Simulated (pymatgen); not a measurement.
# Rb₂KScF₆: X-ray and neutron lines compared

Rb₂KScF₆ in the cubic space group Fm3̄m; a = 9.019 Å. Both patterns were computed from this one structure by kinematic theory, for Co Kα₁ radiation (1.7890 Å) and neutrons of 1.225 Å (nuclear scattering alone). The axis Q = 4π sin θ/λ doesn’t depend on the wavelength, so lines of the same planes stand at the same place.

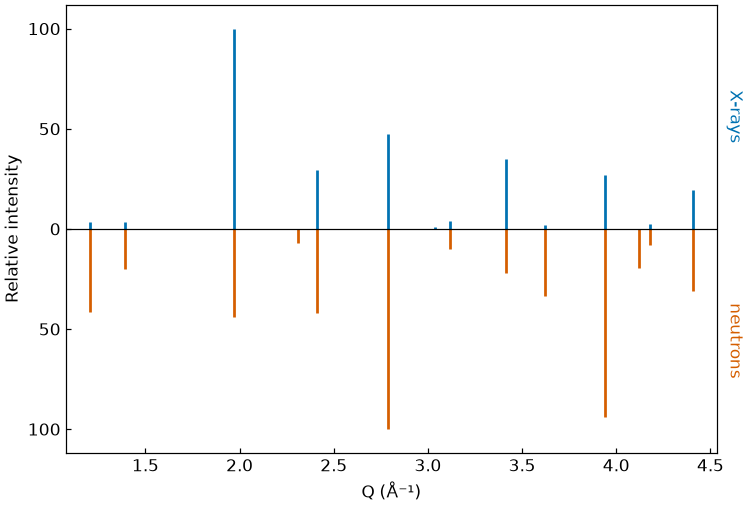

In the range that both cover, (220) (d = 3.189 Å) is the strongest line with X-rays and (400) (d = 2.255 Å) with neutrons. (440) goes from 27 % with X-rays to 94 % with neutrons. (220) goes from 100 % with X-rays to 44 % with neutrons. X-rays scatter from electrons, so Rb with 37 of them outweighs F with 9, and the atoms' scattering falls off towards high Q. Neutrons scatter from nuclei, without such a fall-off, and with scattering lengths that have nothing to do with the number of electrons: 7.1 fm for Rb, 12.3 fm for Sc, 3.7 fm for K and 5.7 fm for F. Both patterns are scaled to their strongest line in the range shown; lines under about 0.5 % are missing.

Wall times of the underlying runs (pymatgen, KRb2ScF6), all on 1 thread of Arm Neoverse N1, shared host:

| run | wall time |
| --- | --- |
| X-ray powder pattern | 2 s |
| neutron powder pattern | 2.1 s |
